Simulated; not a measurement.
# SiC (P6_3mc) under uniaxial strain along c, part 2 of 3

Aim: how do the optical modes of SiC (P6_3mc) shift and split under this strain?

DFT LDA, scalar-relativistic, plane waves, PAW; PAW set soft_1.

So far: The starting structure; Bringing the structure to rest.

## 3. Tight relaxation

Phonons need small forces and stress, so the relaxation is finished with tight tolerances on 9×9×4 k points.

Input file input.yaml:

```yaml
crystal:
  lattice:
    - [3.0586963475, 0.0, 0.0]
    - [-1.5293481737, 2.6489087394, 0.0]
    - [0.0, 0.0, 10.0124291244]
  atoms:
    - { symbol: C, position: [0.6666666667, 0.3333333333, 0.7498056704] }
    - { symbol: C, position: [0.3333333333, 0.6666666667, 0.2498056704] }
    - { symbol: C, position: [0.0, 0.0, 0.5004458531] }
    - { symbol: C, position: [0.0, 0.0, 0.0004458531] }
    - { symbol: Si, position: [0.6666666667, 0.3333333333, 0.9378447768] }
    - { symbol: Si, position: [0.3333333333, 0.6666666667, 0.4378447768] }
    - { symbol: Si, position: [0.0, 0.0, 0.6879026996] }
    - { symbol: Si, position: [0.0, 0.0, 0.1879026996] }
kpoints:
  mp_grid: { grid: [9, 9, 4] }
hamiltonian:
  xc: lda
  pseudopotentials: { kind: paw, paw: { folder: soft_1 }, xc_functional: pbe }
scf:
  occupations: { method: fixed }
output:
  forces: true
  stress: true
  eigenvalues: true
relax:
  adjacent_minimum: "off"
  f_tol: 0.001
  max_steps: 60
  cell: { stress_tol: 0.01 }
```

Run with:

```console
$ dft run input.yaml --threads 8 --pin off --max-ram 16384MiB --backend cpu --events-out ev --progress --plain --runs-dir out
```

Numbers of over 12 decimals in the logs are rounded to 6 here.

Output:

```text
[...]
Crystal: 8 atoms, lattice volume = 81.123 Å³
Basis set: ecut = 420 eV, 1569 PW (Γ)
Bands: 24, of which v1, the nominal top of the filled ones, is band 16 counted from 1 (15 counted from 0)
Symmetry: 12 space group operations
[...]
k-points: 36 of 324 (time reversal used)
[...]
- [1.4358119563294727e-19, 0, 10.012189]
  atoms:
    - { symbol: C, position: [0.666667, 0.333333, 0.749807] }
    - { symbol: C, position: [0.333333, 0.666667, 0.249807] }
    - { symbol: C, position: [0, 0, 0.500448] }
    - { symbol: C, position: [0, 0, 0.000448013] }
    - { symbol: Si, position: [0.666667, 0.333333, 0.937842] }
    - { symbol: Si, position: [0.333333, 0.666667, 0.437842] }
    - { symbol: Si, position: [0, 0, 0.687901] }
    - { symbol: Si, position: [0, 0, 0.187901] }
[key lines of the parts left out:]
SCF converged after 6 iterations
Free energy (F): -3408.830109 eV
Fermi energy:    9.568696 eV
P = ⅓ Tr σ = 0.0002 GPa (0.002 kbar)
```

The job ended after 4.5 s (8 threads of Arm Neoverse V1, shared host; peak memory 0.41 GiB; 33 s of CPU time).

Little changed from the start: no atom moved by 0.005 Å and no cell edge by 0.1 %.

This step gave:

| Property | Result |
| --- | --- |
| pressure | 2.11e-4 GPa |

The largest force component left is 0.18 meV/Å and the pressure is 0.000 GPa, within the tolerances set. The cell now holds 10.14 Å³/atom.

## 4. Modes at rest

The modes at rest are the reference of the series, and the response to a field gives the dielectric tensor and the Born charges.

Input file input.yaml:

```yaml
crystal:
  lattice:
    - [3.0585027887, 0.0, 0.0]
    - [-1.5292513943, 2.6487411126, 0.0]
    - [0.0, 0.0, 10.0121891236]
  atoms:
    - { symbol: C, position: [0.6666666667, 0.3333333333, 0.7498074219] }
    - { symbol: C, position: [0.3333333333, 0.6666666667, 0.2498074219] }
    - { symbol: C, position: [0.0, 0.0, 0.5004480132] }
    - { symbol: C, position: [0.0, 0.0, 0.0004480132] }
    - { symbol: Si, position: [0.6666666667, 0.3333333333, 0.9378423052] }
    - { symbol: Si, position: [0.3333333333, 0.6666666667, 0.4378423052] }
    - { symbol: Si, position: [0.0, 0.0, 0.6879012596] }
    - { symbol: Si, position: [0.0, 0.0, 0.1879012596] }
kpoints:
  mp_grid: { grid: [9, 9, 4] }
hamiltonian:
  xc: lda
  pseudopotentials: { kind: paw, paw: { folder: soft_1 }, xc_functional: pbe }
scf:
  occupations: { method: fixed }
output:
  eigenvalues: true
phonons:
  method: dfpt
  dielectric: true
  rigid_motions: translations
```

Output:

```text
[...]
Crystal: 8 atoms, lattice volume = 81.111 Å³
Basis set: ecut = 420 eV, 1569 PW (Γ), exchange–correlation on 48×48×144 points (8 copies of the dense FFT grid, shifted against one another)
Bands: 24, of which v1, the nominal top of the filled ones, is band 16 counted from 1 (15 counted from 0)
Symmetry: 12 space group operations
k-points: 95 of 324 (irreducible under 2 space group operations, time reversal used)
[...]
SCF iter   1: F=—  HF=-3415.217628 eV  |F-HF|=—  |Δ(HF+E_count)|=         —  Δρ=1.42e-1  dr2=1.96e1  ethr=3.10e-3  ⟨swp⟩=5.0  Hψ=10623  notcnv=0  defer=503
[...]
SCF iter  10: F=-3408.830110 eV  HF=-3408.830110 eV  |F-HF|=1.14e-11  |Δ(HF+E_count)|=  2.58e-10  Δρ=3.76e-7  dr2=4.72e-11  ethr=1.00e-12  ⟨swp⟩=16.9  Hψ=18754  notcnv=0
SCF 1 converged in 10 iterations: F = -3408.830110 eV  dr2 = 4.72e-11
[...]
NSCF: frozen V_eff on 4 k-points
DFPT response loops at Γ: preconditioner auto → Resta (q_TF=auto, 2.337 Å⁻¹)  ε∞=5.1 (no band partly filled); β = 1.00, the filter's whole step (`scf.mixing.beta` (0.50) is not read by the response loops at its default; to damp them type it under 1.00, their step now; it binds the ground state too); Broyden in place of MSR1
── the response to a field inside a basis, on 10×10×4 k-points: an SCF that follows is theirs, and a resumed run solves both again ──
Bands: 17, of which v1, the nominal top of the filled ones, is band 16 counted from 1 (15 counted from 0)
k-points: 60 of 400 (irreducible under 4 space group operations, time reversal used)
[...]
Eigensolver: Dense (60 Hₖ)
SCF iter   1: F=—  HF=-3408.820092 eV  |F-HF|=—  |Δ(HF+E_count)|=         —  Δρ=1.35e-4  dr2=3.55e-6  ethr=1.00e-1
[...]
SCF iter   3: F=-3408.820093 eV  HF=-3408.820093 eV  |F-HF|=5.78e-8  |Δ(HF+E_count)|=   2.67e-7  Δρ=6.95e-6  dr2=6.64e-8  ethr=2.44e-9
SCF 1 converged in 3 iterations: F = -3408.820093 eV  dr2 = 6.64e-8
[...]
SCF converged after 10 iterations
Free energy (F): -3408.830110 eV
[...]
Internal energy: -3408.830110 eV  (E = F + TS)
E sigma→0 (E₀):  -3408.830110 eV
Fermi energy:    9.568696 eV
[...]
--- Band table (eV; the first three rows and the last of 95) ---
  k-point 0: bands = [... 12 lower, 8.9799, 9.5162, 9.5687, 9.5687, 14.7797, 15.3497, 15.9893, 16.0986, ... 4 higher]
  k-point 1: bands = [... 12 lower, 9.1517, 9.1517, 9.5127, 9.5127, 14.8327, 15.2031, 16.1759, 16.3544, ... 4 higher]
  k-point 2: bands = [... 12 lower, 9.3605, 9.3605, 9.3605, 9.3605, 14.9843, 14.9843, 16.4673, 16.4673, ... 4 higher]
  k-point 94: bands = [... 12 lower, 6.3084, 6.3084, 8.1604, 8.1604, 13.8205, 13.8205, 15.0823, 15.0823, ... 4 higher]
--- Phonons (Γ-DFPT): 8 representative perturbations + reference, on 95 of 324 k-points (Σ response iterations 25) ---
  k mesh reduced under 2 symmetry operations, with k and −k counted as one. Each operation leaves every solved perturbation unchanged. A smaller set is not considered because the run solves the response to a homogeneous field
  ASR residual: 1.446e-4 → 0.000e0 eV/Å²; symmetrization residual: 2.606e-6 eV/Å²
  ASR residual per site (eV/Å²): 1.45e-4 1.45e-4 5.23e-5 5.23e-5 2.51e-5 2.51e-5 1.33e-4 1.33e-4
  Γ frequencies (cm⁻¹): 0.00 0.00 0.00 191.54 191.54 199.45 199.45 258.56 258.56 400.09 408.19 607.61 772.76 772.76 780.86 780.86 784.35 788.84 788.84 799.89 799.89 840.24 914.40 923.54
  ε∞ (high-frequency dielectric tensor):
        6.954941    -0.000000    -0.000000
       -0.000000     6.954941    -0.000000
       -0.000000    -0.000000     7.255603
  ε⁰ (static dielectric tensor: ions relaxed, cell fixed):
       10.267621     0.000000     0.000000
       -0.000000    10.267621    -0.000000
        0.000000    -0.000000    10.953328
  ε⁰ − ε∞ (ionic part):
        3.312681     0.000000     0.000000
        0.000000     3.312681    -0.000000
        0.000000    -0.000000     3.697725
  softest optical mode at Γ: 191.54 cm⁻¹; the repairs (sum rule, projections) moved no ω² at Γ by more than (2.17 cm⁻¹)²
  Born effective charges Z* (e; rows j = field, columns β = displacement):
    site 0:
        -2.73166    0.00000    0.00000
         0.00000   -2.73166    0.00000
         0.00000   -0.00000   -2.77077
    site 1:
        -2.73166    0.00000   -0.00000
         0.00000   -2.73166   -0.00000
        -0.00000    0.00000   -2.77077
    site 2:
        -2.68921    0.00000    0.00000
         0.00000   -2.68921   -0.00000
        -0.00000    0.00000   -2.84147
    site 3:
        -2.68921   -0.00000   -0.00000
         0.00000   -2.68921    0.00000
         0.00000    0.00000   -2.84147
    site 4:
         2.70585   -0.00000    0.00000
        -0.00000    2.70585   -0.00000
         0.00000    0.00000    2.66556
    site 5:
         2.70585   -0.00000   -0.00000
        -0.00000    2.70585   -0.00000
         0.00000   -0.00000    2.66556
    site 6:
         2.71502   -0.00000    0.00000
        -0.00000    2.71502   -0.00000
         0.00000   -0.00000    2.94669
    site 7:
         2.71502   -0.00000   -0.00000
        -0.00000    2.71502    0.00000
        -0.00000   -0.00000    2.94669
  Z* charge neutrality: 9.823e-3 e pre-enforcement
  solved inside a basis spanned on kpoints, on 10×10×4 k-points, its susceptibility summed on 14×14×4: ε∞ is read to err by 2.6e-2, Z* by 1.6e-2 e (field_mesh: kpoints solves on kpoints); Z* is corrected for what the basis lacks
  optical modes at Γ without the LO–TO term, one row a degenerate level:
      ω (cm⁻¹)  modes    IR ((D/Å)²/amu)
        191.54      2             0.0000
        199.45      2             0.0000
        258.56      2             0.0033
        400.09      1             0.0000
        408.19      1             0.0000
        607.61      1             0.1631
        772.76      2             0.0813
[...]
optical modes at Γ + LO–TO along q̂ = [1.0000, 0.0000, 0.0000]:
      ω (cm⁻¹)  modes    IR ((D/Å)²/amu)
[...]
optical modes at Γ + LO–TO along q̂ = [0.0000, 1.0000, 0.0000]:
      ω (cm⁻¹)  modes    IR ((D/Å)²/amu)
[...]
optical modes at Γ + LO–TO along q̂ = [0.0000, 0.0000, 1.0000]:
      ω (cm⁻¹)  modes    IR ((D/Å)²/amu)
[...]
258.56      2             0.0033
        400.09      1             0.0000
        408.19      1             0.0000
        607.82      1             0.0316
        772.76      2             0.0813
        780.86      2             0.0000
        788.84      2             0.0000
        799.89      2           161.0902
        839.93      1             0.0576
        914.40      1             0.0000
        923.54      1             0.0000
        963.73      1            86.3592
```

Run time: 43 s. Hardware: 8 threads; peak memory 1 GiB.

In the SCF lines HF is the Harris–Foulkes energy and dr2 the Hartree energy of the density residual, in eV; the loop may stop once dr2 is under the threshold and the program's other checks hold. Hψ counts applications of the Hamiltonian.

This step gave:

* sum-rule residual before enforcement: 1.45e-4 eV/Å²
* miss of the charge sum rule: 0.009823 e
* estimated error of the dielectric tensor: 0.02629
* estimated error of the Born charges: 0.01634 e
* point group: 6mm
* highest optical mode at the zone centre (no LO-TO term): 923.5 cm⁻¹
* lowest optical zone-centre mode: 191.5 cm⁻¹
* mean high-frequency dielectric constant: 7.055
* largest Born charge (third of the trace): 2.792 e
* mean static dielectric constant: 10.50
* top of the zone-centre spectrum with the field: 971.9 cm⁻¹

Without the LO-TO term. Patterns of degenerate modes are one choice out of their space. Modes at Γ, with each element's share of the kinetic energy:

```
mode  frequency (cm⁻¹)  symmetry  C %  Si %
   1               0.0  acoustic   30    70
   2               0.0  acoustic   30    70
   3               0.0  acoustic   30    70
   4             191.5        E2   28    72
   5             191.5        E2   28    72
   6             199.4        E2   27    73
   7             199.4        E2   27    73
   8             258.6        E1   26    74
   9             258.6        E1   26    74
  10             400.1        B1   24    76
  11             408.2        B1   24    76
  12             607.6        A1    0   100
  13             772.8        E1   74    26
  14             772.8        E1   74    26
  15             780.9        E2   72    28
  16             780.9        E2   72    28
  17             784.4        A1   70    30
  18             788.8        E2   73    27
  19             788.8        E2   73    27
  20             799.9        E1   70    30
  21             799.9        E1   70    30
  22             840.2        A1  100     0
  23             914.4        B1   76    24
  24             923.5        B1   76    24
```

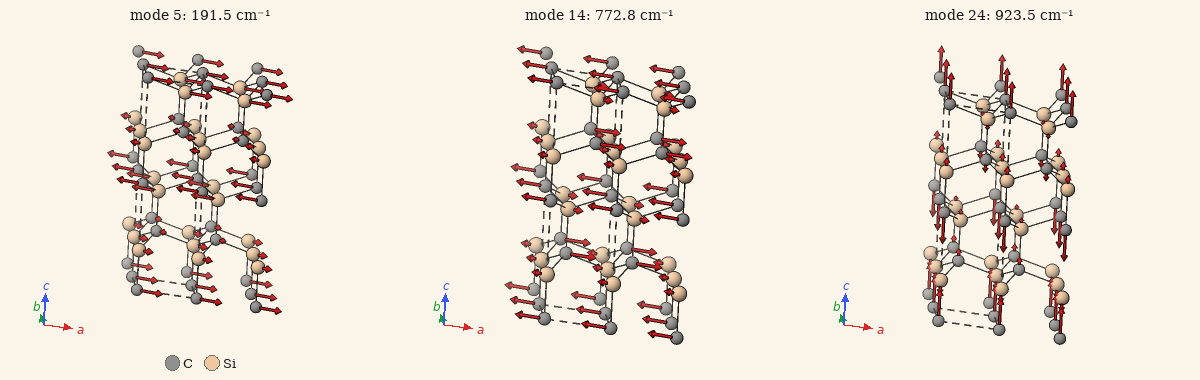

Displacement patterns of modes 5, 14 and 24 at Γ; arrows are exaggerated. Bonds to atoms that aren't drawn are left out. 2×2×1 cells are drawn. Some periodic images of atoms are drawn too.

Optical modes at the zone centre, without and with the macroscopic field of the longitudinal modes; each column is sorted by frequency, so a row need not hold one and the same mode. Modes with and without the field, by row:

```csv
rank among optical modes,no field (cm⁻¹),"q along (1, 0, 0) (cm⁻¹)","q along (0, 0, 1) (cm⁻¹)"
1,191.5,191.5,191.5
2,191.5,191.5,191.5
3,199.4,199.4,199.4
4,199.4,199.4,199.4
5,258.6,258.6,258.6
6,258.6,258.6,258.6
7,400.1,400.1,400.1
8,408.2,408.2,408.2
9,607.6,607.6,607.8
10,772.8,772.8,772.8
11,772.8,772.8,772.8
12,780.9,780.9,780.9
13,780.9,780.9,780.9
14,784.4,784.4,788.8
15,788.8,788.8,788.8
16,788.8,788.8,799.9
17,799.9,799.9,799.9
18,799.9,840.2,839.9
19,840.2,914.4,914.4
20,914.4,923.5,923.5
21,923.5,971.9,963.7
```

Born charge (rows field, columns displacement) (e), principal values of the symmetric part by kind of site:

```
atom  atoms with these values    low  middle   high   mean
  C1                        2  -2.77   -2.73  -2.73  -2.74
  C3                        2  -2.84   -2.69  -2.69  -2.74
 Si5                        2   2.67    2.71   2.71   2.69
 Si7                        2   2.71    2.71   2.95   2.79
```

In full for Si5:

```
2.71 0.00 0.00
0.00 2.71 0.00
0.00 0.00 2.67
```

High-frequency dielectric tensor:

```
6.95 0.00 0.00
0.00 6.95 0.00
0.00 0.00 7.26
```

Static dielectric tensor (ions relaxed, fixed cell):

```
10.27  0.00  0.00
 0.00 10.27  0.00
 0.00  0.00 10.95
```

Transverse modes. Infrared lines, with heights relative to the strongest:

| position (cm⁻¹) | label | relative intensity |
| --- | --- | --- |
| 192 | E2 | 0.0 |
| 199 | E2 | 0.0 |
| 259 | E1 | 0.0 |
| 400 | B1 | 0.0 |
| 408 | B1 | 0.0 |
| 608 | A1 | 0.1 |
| 773 | E1 | 0.1 |
| 781 | E2 | 0.0 |
| 784 | A1 | 53 |
| 789 | E2 | 0.0 |
| 800 | E1 | 100 |
| 840 | A1 | 0.2 |
| 914 | B1 | 0.0 |
| 924 | B1 | 0.0 |

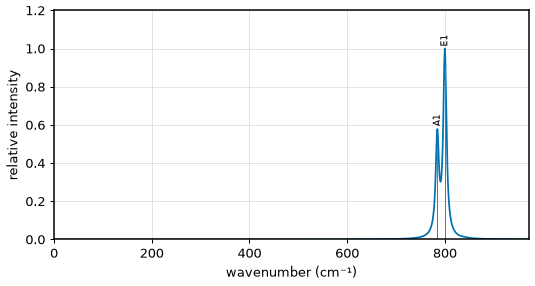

The infrared spectrum, broadened with Lorentzians of width 8 cm⁻¹; bars mark the lines.

Before it was imposed, the acoustic sum rule was missed by 1.4e-4 eV/Å² and the charge sum rule by 0.0098 e. Small misses are needed for a sound result but don't prove that mesh and cutoff are converged. The lowest optical mode is real, 192 cm⁻¹.

## 5. Relaxation of a member: uniaxial strain of +4 % along c

The cell takes a uniaxial strain of +4 % along c. The strained length and the angles are held, while the rest of the cell and the atoms relax.

Input file input.yaml:

```yaml
crystal:
  lattice:
    - [3.0509767592, 0.0, 0.0]
    - [-1.5254883796, 2.6422233798, 0.0]
    - [0.0, 0.0, 10.4126766884]
  atoms:
    - { symbol: C, position: [0.6666666663, 0.3333333337, 0.7505221255] }
    - { symbol: C, position: [0.3333333337, 0.6666666663, 0.2505221255] }
    - { symbol: C, position: [-2.3e-09, 2.3e-09, 0.501076732] }
    - { symbol: C, position: [2.3e-09, -2.3e-09, 0.001076732] }
    - { symbol: Si, position: [0.666666669, 0.333333331, 0.9372403055] }
    - { symbol: Si, position: [0.333333331, 0.666666669, 0.4372403055] }
    - { symbol: Si, position: [-1.2e-09, 1.2e-09, 0.6871598369] }
    - { symbol: Si, position: [1.2e-09, -1.2e-09, 0.1871598369] }
kpoints:
  mp_grid: { grid: [9, 9, 4] }
hamiltonian:
  xc: lda
  pseudopotentials: { kind: paw, paw: { folder: soft_1 }, xc_functional: pbe }
scf:
  occupations: { method: fixed }
output:
  forces: true
  stress: true
  eigenvalues: true
relax:
  adjacent_minimum: "off"
  f_tol: 0.001
  max_steps: 60
  cell: { stress_tol: 0.01, fix: [c, angles] }
```

Output:

```text
[...]
- { symbol: C, position: [-1.656206072368346e-9, 1.6562060931663057e-9, 0.501199] }
    - { symbol: C, position: [1.6562060931663057e-9, -1.6562060723683464e-9, 0.00119887] }
    - { symbol: Si, position: [0.666667, 0.333333, 0.937127] }
    - { symbol: Si, position: [0.333333, 0.666667, 0.437127] }
    - { symbol: Si, position: [-8.812942851287671e-10, 8.812943125960245e-10, 0.687011] }
    - { symbol: Si, position: [8.812943125960246e-10, -8.812942851287664e-10, 0.187011] }
[key lines of the parts left out:]
SCF converged after 5 iterations
Free energy (F): -3408.617968 eV
Fermi energy:    9.272844 eV
P = ⅓ Tr σ = -6.8207 GPa (-68.207 kbar)
```

Run time: 11 s. Hardware: 8 threads; peak memory 0.48 GiB.

Little changed from the start: no atom moved by 0.005 Å and no cell edge by 0.1 %.

Numbers from this step:

```
pressure          : -6.821 GPa
gap on the k-mesh : 2.027 eV
volume per atom   : 10.48 Å³
```

The largest force component left is 0.11 meV/Å.

(Continued in part 3 of 3.)

[Logs are printed without paths, hosts, clocks, repeated set-up lines and the standing remarks that a program may print on its own settings, such as how far it seeks lower states.]

[Hosts, paths, dates, database ids (printed as entryN), source tags and the programs' standing remarks are cut or masked in the printed files.]
